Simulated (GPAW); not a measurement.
## Dielectric function and optical constants of AgI (Iodargyrite)

Wanted: where AgI (Iodargyrite) starts to absorb, how strongly, and its refractive index. The cell comes from an older database entry, whose edges can differ from later determinations, mostly by under a per cent.

Calculated with GPAW 26.7.0; DFT, PBE, plane-wave PAW (GPAW data sets), scalar-relativistic, RPA, optical limit.

The database entry behind the starting cell is an old determination (1935), so it need not match the best structure at ambient conditions.

## 1. The structure

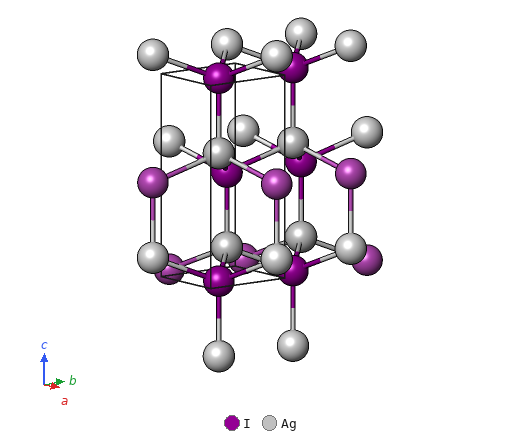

The starting structure, seen slightly off an axis (iodine purple, silver light grey). 1×2×1 cells are drawn. Some periodic images of atoms are drawn too.

## 2. Ground state

First the ground state: is it a metal or has it a gap?

This step: DFT, PBE, plane-wave PAW (GPAW data sets), scalar-relativistic, ground state (GPAW 26.7.0).

File gs.py:

```python
from ase import Atoms
from ase.dft.bandgap import bandgap
from gpaw import GPAW, PW, FermiDirac

atoms = Atoms(['I', 'I', 'Ag', 'Ag'],
              cell=[[4.590000000017, 0.000000000000, 0.000000000000],
                    [-2.295000000008, 3.975056603385, 0.000000000000],
                    [0.000000000000, 0.000000000000, 7.520000000000]],
              scaled_positions=[[0.333333333333, 0.666666666667, 0.500000000000],
                                [0.666666666667, 0.333333333333, 0.000000000000],
                                [0.333333333333, 0.666666666667, 0.130000000000],
                                [0.666666666667, 0.333333333333, 0.630000000000]],
              pbc=[True, True, True])
atoms.calc = GPAW(mode=PW(500), xc='PBE', kpts={'size': (6, 6, 3), 'gamma': True},
                  occupations=FermiDirac(0.05), maxiter=150, txt='gs.txt')
print('energy (eV)', atoms.get_potential_energy())
print('Fermi level (eV)', atoms.calc.get_fermi_level())
print('valence electrons', atoms.calc.get_number_of_electrons())
print('gap (eV)', bandgap(atoms.calc, output=None)[0])
print('direct gap (eV)', bandgap(atoms.calc, direct=True, output=None)[0])
atoms.calc.write('gs.gpw')
```

On the command line:

```
$ OMP_NUM_THREADS=1 python gs.py
```

Numbers of over 12 decimals in the logs are rounded to 6 here.

The log of the run:

```text
__  _  _
 | _ |_)|_||  |
 |__||  | ||/\| - 26.7.0

Versions:
  Python: 3.12.14
  ASE:    3.29.0
  Numpy:  2.5.5
  Scipy:  1.18.1
  Libxc:  7.0.0

Input parameters:
  mode=PW(ecut=500.0),
  kpts=MonkhorstPack(size=(6, 6, 3), gamma=True),
  maxiter=150,
  occupations=Occupations(name='fermi-dirac', width=0.05, fixmagmom=False),
  xc=XC(name='PBE')

Diagonalizing LCAO Hamiltonian
Converting LCAO to pw mode

            Ag
        I

        Ag

            I

Atoms  # Å, Bohr magnetons
|   | symbol |         x |        y |        z |    initial magnetic moments |
| 0 |      I | -0.000000 | 2.650038 | 3.760000 | ( 0.0000,  0.0000,  0.0000) |
| 1 |      I |  2.295000 | 1.325019 | 0.000000 | ( 0.0000,  0.0000,  0.0000) |
| 2 |     Ag | -0.000000 | 2.650038 | 0.977600 | ( 0.0000,  0.0000,  0.0000) |
| 3 |     Ag |  2.295000 | 1.325019 | 4.737600 | ( 0.0000,  0.0000,  0.0000) |

Unit cell  # Å
| periodic |         x |        y |        z |  lengths |     angles |
|      yes |  4.590000 | 0.000000 | 0.000000 | 4.590000 |  90.000000 |
|      yes | -2.295000 | 3.975057 | 0.000000 | 4.590000 |  90.000000 |
|      yes |  0.000000 | 0.000000 | 7.520000 | 7.520000 | 120.000000 |

Number of symmetries: 6
Symmetry operations  # r_c * U_cc + t_c -> r_c
|   | kind |            matrix            |
| 0 |  σ   |  1, 1, 0,  0,-1, 0,  0, 0, 1 |
| 1 |  E   |  1, 0, 0,  0, 1, 0,  0, 0, 1 |
| 2 |  C3  |  0, 1, 0, -1,-1, 0,  0, 0, 1 |
| 3 |  σ   |  0,-1, 0, -1, 0, 0,  0, 0, 1 |
| 4 |  σ   | -1, 0, 0,  1, 1, 0,  0, 0, 1 |
| 5 |  C3  | -1,-1, 0,  1, 0, 0,  0, 0, 1 |

BZ-sampling:
  Number of BZ points: 108
  Number of IBZ points: 17

  Monkhorst-Pack size: [6, 6, 3]
  Monkhorst-Pack shift: [0.083333, 0.083333, 0.0]

K-points  # in reciprocal-cell coordinates
|     |                                coordinates |     weight |
|   0 | (  0.00000000,   0.00000000,   0.00000000) | 0.00925926 |
|   1 | (  0.00000000,   0.00000000,   0.33333333) | 0.01851852 |
|   2 | (  0.16666667,   0.00000000,  -0.33333333) | 0.05555556 |
|   3 | (  0.16666667,   0.00000000,   0.00000000) | 0.05555556 |
|   4 | (  0.16666667,   0.00000000,   0.33333333) | 0.05555556 |
|   5 | (  0.33333333,  -0.16666667,   0.00000000) | 0.05555556 |
|   6 | (  0.33333333,  -0.16666667,   0.33333333) | 0.11111111 |
|   7 | (  0.33333333,   0.00000000,  -0.33333333) | 0.05555556 |
|   8 | (  0.33333333,   0.00000000,   0.00000000) | 0.05555556 |
|   9 | (  0.33333333,   0.00000000,   0.33333333) | 0.05555556 |
| ... |                                            |            |
|  16 | (  0.50000000,   0.50000000,   0.33333333) | 0.05555556 |

Plane wave coefficients: 3526
Cutoff: 500.0 eV

Spin-components: 1 (collinear spins)
Bands:           32
Projectors:      22
Spin-degeneracy: 2
Datatype:        complex128

Parallelization:
  kpt:    1
  domain: 1
  band:   1

Density:
  Valence electrons: 48.0
  Components: 1
  Grid points: [24 24 40]
  Charge: 0.0  # |e|

Potential:
  Grid points: [24 24 40]

species:
  I:
    name:    Iodine
    id:
    Z:       53.0
    valence: 7
    core:    46
    charge:  0.0  # [|e|]
    compensation charges:
      type: gauss
      rc: 0.37  # [Å]
      lmax: 2
    cutoffs:
      filter: 2.06  # [Å]
      core: 2.90  # [Å]
    projectors
    | kind |    occ | energy [eV] | rcut [Å] |
    |   5s |  2.000 |     -17.382 |    1.164 |
    |   5p |  5.000 |      -7.088 |    1.164 |
    |    s |        |       9.829 |    1.164 |
    |    p |        |      20.123 |    1.164 |
    |    d |        |       0.000 |    1.164 |

    Using partial waves for I as LCAO basis

  Ag:
    name:    Silver
    id:
    Z:       47.0
    valence: 17
    core:    30
    charge:  0.0  # [|e|]
    compensation charges:
      type: gauss
      rc: 0.40  # [Å]
      lmax: 2
    cutoffs:
      filter: 2.35  # [Å]
      core: 2.19  # [Å]
    projectors
    | kind |    occ | energy [eV] | rcut [Å] |
    |   5s |  1.000 |      -4.401 |    1.286 |
    |   4p |  6.000 |     -58.577 |    1.328 |
    |   5p |  0.000 |      -0.738 |    1.328 |
    |   4d | 10.000 |      -7.446 |    1.180 |
    |    s |        |      22.811 |    1.286 |
    |    d |        |      19.766 |    1.180 |

    Using partial waves for Ag as LCAO basis

Reference energy: -676277.244040  # eV

eigensolver:
  PPCG
  Converge bands: occupied
  niter=2

density mixing:
  MSR1-Mixer
  Pratt-step length: 0.05
  Maximum mixing coefficient: 0.75
  Old densities: 10
  SVD Regularization: 0.005
  Good broyden scale: 1.0
  Trust region scale: 1.0
  Backstep threshold: 4.0
  History deletion threshold: 6.0
  Fourier metric: weight=20.0, sigma=0.015

occupation numbers:
  Fermi-Dirac:
    width: 0.0500  # eV

poisson solver:
  ecut: 4000.0  # eV

xc functional:
  name: PBE with 2 nearest neighbor stencil

convergence criteria:
- Maximum [total energy] change in last 3 cyles: 0.0005 eV / valence electron
- Maximum integral of absolute [dens]ity change: 0.0001 electrons / valence electron
- Maximum integral of absolute [eigenst]ate change: 4e-08 eV^2 / valence electron
maximum number of iterations: 150

SCF iterations
|iter     |      energy | eigst |  dens |
|iter:   1||   -9.855393 | -0.57 |       |
|iter:   2||   -9.819389 | -2.71 | -1.62 |
|iter:   3||   -9.715181 | -1.96 | -1.65 |
|iter:   4||   -9.711995 | -3.23 | -2.00 |
|iter:   5||   -9.712078c| -3.99 | -2.35 |
|iter:   6||   -9.712116c| -5.71 | -3.33 |
|iter:   7||   -9.712123c| -6.78 | -3.74 |
|iter:   8||   -9.712123c| -7.53c| -4.83c|

Converged in 8 steps
SCF loop duration: 25.890 s (3.236 s/step)
Energy contributions relative to reference atoms: (reference = -676277.244040)

Energy contributions:
  Kinetic:          19.291504
  Coulomb:         -19.100423
  Zero:              0.155400
  External:          0.000000
  Xc:              -10.058603
  Entropy:          -0.000000
  Spinorbit:         0.000000
  ----------------------------
  Free energy:      -9.712123
  Extrapolated:     -9.712123

dipole moment: (0.000021, 0.000036, -39.886047)  # |e|*Ang

Fermi level: 3.729
Eigenvalues  # (at kpt = [0.000, 0.000, 0.000])
| band index |      eig [eV] | occ [0-2] |
|          0 |       -51.053 |     2.000 |
|        ... |               |           |
|         16 |         0.022 |     2.000 |
|         17 |         0.022 |     2.000 |
|         18 |         0.109 |     2.000 |
|         19 |         2.266 |     2.000 |
|         20 |         2.266 |     2.000 |
|         21 |         2.981 |     2.000 |
|         22 |         3.016 |     2.000 |
|         23 |         3.016 |     2.000 |
|         24 |         4.390 |     0.000 |
|         25 |         5.708 |     0.000 |
|         26 |         8.796 |     0.000 |
|         27 |         8.796 |     0.000 |
|         28 |         8.927 |     0.000 |
|         29 |         9.726 |     0.000 |
|         30 |         9.726 |     0.000 |
|         31 |        10.374 |     0.000 |

Gap: 1.374 eV
Transition (v -> c):
  (s=0, k=0, n=23, [0.00, 0.00, 0.00]) -> (s=0, k=0, n=24, [0.00, 0.00, 0.00])
No difference between direct/indirect transitions

--- standard output ---
energy (eV) -9.712123
Fermi level (eV) 3.729205
valence electrons 48.0
gap (eV) 1.373721
direct gap (eV) 1.373721
```

Elapsed: 29 s, on 1 thread of Arm Neoverse V1, shared host; peak memory 0.2 GiB.

Read-outs, printed or worked out from the files:

```
energy                 : -9.712 eV
Fermi energy           : 3.729 eV
gap on the k-mesh      : 1.374 eV
direct gap on the mesh : 1.374 eV
electrons              : 48
```

There is a gap, 1.37 eV on this mesh (points off the mesh can give less), so no carriers' term is needed.

## 3. Bands for the response

At the fixed density, many empty bands are solved on the mesh of the response, since the spectrum sums over them.

This step: DFT, PBE, plane-wave PAW (GPAW data sets), scalar-relativistic, bands at fixed density (GPAW 26.7.0).

File nscf.py:

```python
from ase.dft.bandgap import bandgap
from gpaw import GPAW, FermiDirac

calc = GPAW('gs.gpw').fixed_density(kpts={'size': (8, 8, 4), 'gamma': True}, nbands=93, convergence={'bands': 87},
                                    occupations=FermiDirac(0.001), txt='nscf.txt')
print('gap (eV)', bandgap(calc, output=None)[0])
print('direct gap (eV)', bandgap(calc, direct=True, output=None)[0])
print('top band over the Fermi level (eV)', min(calc.get_eigenvalues(kpt=k)[86] for k in range(len(calc.get_ibz_k_points()))) - calc.get_fermi_level())
calc.write('full.gpw', mode='all')
```

On the command line:

```
$ OMP_NUM_THREADS=1 python nscf.py
```

The log of the run:

```text
Diagonalizing LCAO Hamiltonian
Converting LCAO to pw mode
convergence criteria:
- Maximum integral of absolute [eigenst]ate change: 4e-08 eV^2 / valence electron
maximum number of iterations: 150

SCF iterations
|iter     |      energy | eigst |  dens |
|iter:   1||             | +3.58 |       |
|iter:   2||             | +2.31 |       |
|iter:   3||             | +1.33 |       |
|iter:   4||             | +0.26 |       |
|iter:   5||             | -0.67 |       |
|iter:   6||             | -1.39 |       |
|iter:   7||             | -2.02 |       |
|iter:   8||             | -2.60 |       |
|iter:   9||             | -3.18 |       |
|iter:  10||             | -3.74 |       |
|iter:  11||             | -4.31 |       |
|iter:  12||             | -4.87 |       |
|iter:  13||             | -5.41 |       |
|iter:  14||             | -5.94 |       |
|iter:  15||             | -6.45 |       |
|iter:  16||             | -6.84 |       |
|iter:  17||             | -7.20 |       |
|iter:  18||             | -7.47c|       |
SCF steps: 18
  __  _  _
 | _ |_)|_||  |
 |__||  | ||/\| - 26.7.0

Versions:
  Python: 3.12.14
  ASE:    3.29.0
  Numpy:  2.5.5
  Scipy:  1.18.1
  Libxc:  7.0.0

Input parameters:
  mode=PW(ecut=500.0),
  convergence={'bands': 87},
  gpts=array([24, 24, 40]),
  kpts=MonkhorstPack(size=(8, 8, 4), gamma=True),
  maxiter=150,
  nbands=93,
  occupations=Occupations(name='fermi-dirac', width=0.001, fixmagmom=False),
  parallel={},
  xc=XC(name='PBE')

--- standard output ---
gap (eV) 1.373721
direct gap (eV) 1.373721
top band over the Fermi level (eV) 30.345981
```

It took 5.9 min on 1 thread; peak memory 0.39 GiB.

## 4. Dielectric function, RPA

Transitions between filled and empty bands, summed over the zone, give the optical response, so mesh, band count and broadening shape it.

The induced potential is part of this response.

This step: DFT, PBE, plane-wave PAW (GPAW data sets), scalar-relativistic, RPA, optical limit (GPAW 26.7.0).

File df.py:

```python
from gpaw.response.df import DielectricFunction

df = DielectricFunction('full.gpw', frequencies={'type': 'nonlinear', 'domega0': 0.03, 'omega2': 8},
                        ecut=60,
                        eta=0.15,
                        nbands=87,
                        txt='df.txt')
for direction in ['x', 'z']:
    df.get_dielectric_function(xc='RPA', direction=direction, filename=f'df_{direction}.csv')
```

On the command line:

```
$ OMP_NUM_THREADS=1 python df.py
```

The log of the run:

```text
Using integrator: PointIntegrator
NonLinearFrequencyDescriptor(from 0.000 to 88.070 eV, 529 points)
Nonperiodic BCs:  [False False False]
Using integrator: PointIntegrator
NonLinearFrequencyDescriptor(from 0.000 to 88.070 eV, 529 points)
Nonperiodic BCs:  [False False False]

Calculating chi0 body with:
    Ground state adapter containing:
    Number of spins: 1
    Number of kpoints: 256
    Number of irreducible kpoints: 35
    Number of completely occupied states: 24
    Number of partially occupied states: 24

    Linear response parametrization:
    q_c: [0.0, 0.0, 0.0]
    Number of frequency points: 529
    Planewave cutoff: 60.0
    Number of bands: 87
    Number of planewaves: 135
    Broadening (eta): 0.15

Integrating chi0 body.

Symmetries of q_c:
    Direct symmetries (Uq -> q): 6
    Indirect symmetries (TUq -> q): 6
In total 12 allowed symmetries.

35 groups of equivalent kpoints. 86.328125% reduction.

Integral kind: spectral function

Calculating chi0 optical extensions with:
    Ground state adapter containing:
    Number of spins: 1
    Number of kpoints: 256
    Number of irreducible kpoints: 35
    Number of completely occupied states: 24
    Number of partially occupied states: 24

    Linear response parametrization:
    Number of frequency points: 529
    Planewave cutoff: 60.0
    Number of bands: 87
    Number of planewaves: 135
    Broadening (eta): 0.15
Integrating chi0 head and wings.

Symmetries of q_c:
    Direct symmetries (Uq -> q): 6
    Indirect symmetries (TUq -> q): 6
In total 12 allowed symmetries.

35 groups of equivalent kpoints. 86.328125% reduction.

Integral kind: spectral function wings
```

Wall time 58 s (1 thread); peak memory 0.71 GiB.

Read-outs, printed or worked out from the files:

```
electronic dielectric constant ε∞, mean over x, y and z (by symmetry where fewer were run) : 4.942
main peak of Im epsilon, first axis                                                        : 6.135 eV
```

Some rows of df_x.csv (energy; Re and Im without local fields; Re and Im with them):

```text
0.000000, 5.492874, 0.000000, 4.882049, -0.000000
0.555532, 5.587435, 0.056960, 4.972345, 0.054758
1.143969, 6.034920, 0.331064, 5.408702, 0.331433
1.768324, 6.125896, 0.510766, 5.449488, 0.505849
2.431988, 6.246814, 0.941236, 5.485153, 0.935331
3.138794, 6.469937, 1.858455, 5.556439, 1.800121
3.893091, 6.558533, 4.130989, 5.565512, 3.857880
4.699832, 5.558345, 4.185873, 4.199690, 3.708455
5.564682, 5.990987, 5.216733, 4.009310, 3.807699
6.494155, 2.436677, 6.763595, 1.835062, 4.350354
7.495775, -0.736393, 5.731038, 0.770780, 3.886233
8.578281, -1.239317, 2.836201, -0.414709, 2.809330
9.751884, -0.847493, 1.827568, -0.432421, 1.794385
11.028587, -0.520104, 1.437115, -0.140138, 1.403534
12.422601, -0.025741, 0.943598, 0.128111, 0.833242
13.950874, 0.199194, 0.823057, 0.358197, 0.732388
15.633783, 0.204549, 0.866494, 0.529499, 0.712827
17.496047, 0.196142, 0.498278, 0.402238, 0.552701
19.567954, 0.389244, 0.366947, 0.520946, 0.432193
```

The Im ε has structure finer than the step of the table below, so its rows give means over 1 eV, whole bins alone (the curve runs from 0 to 21.9 eV). Peaks (eV: height): E ∥ x 4.9: 4.35, 6.1: 5.61; E ∥ z 2.1: 2.30, 4.0: 5.57, 5.0: 5.75, 6.2: 6.20, 7.0: 4.76.

Values under the direct gap are tails of Lorentzian lines. Im ε against photon energy; means over each step:

| photon energy (eV) | E ∥ x | E ∥ z |
| --- | --- | --- |
| 1 | 0.331 | 0.345 |
| 2 | 0.917 | 1.11 |
| 3 | 1.89 | 1.81 |
| 4 | 3.58 | 3.82 |
| 5 | 3.76 | 4.44 |
| 6 | 4.69 | 4.70 |
| 7 | 4.39 | 4.38 |
| 8 | 3.81 | 3.82 |
| 9 | 2.60 | 2.69 |
| 10 | 1.78 | 1.83 |
| 11 | 1.41 | 1.29 |
| 12 | 1.01 | 0.975 |
| 13 | 0.852 | 0.855 |
| 14 | 0.717 | 0.756 |
| 15 | 0.705 | 0.797 |
| 16 | 0.727 | 0.671 |
| 17 | 0.651 | 0.649 |
| 18 | 0.517 | 0.487 |
| 19 | 0.481 | 0.480 |
| 20 | 0.422 | 0.424 |
| 21 | 0.440 | 0.423 |

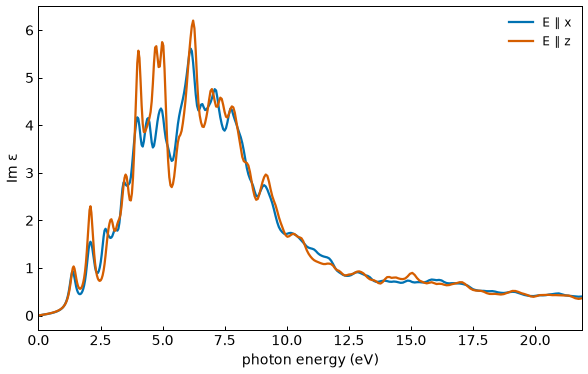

Im ε against photon energy.

[end of part 1 of 2]

[Machine, clock and banner lines and Python warnings are left out of the logs.]

[Logs are printed without paths, hosts, clocks, repeated set-up lines and the standing remarks that a program may print on its own settings, such as how far it seeks lower states.]

[Hosts, paths, dates, database ids (printed as entryN), source tags and the programs' standing remarks are cut or masked in the printed files.]
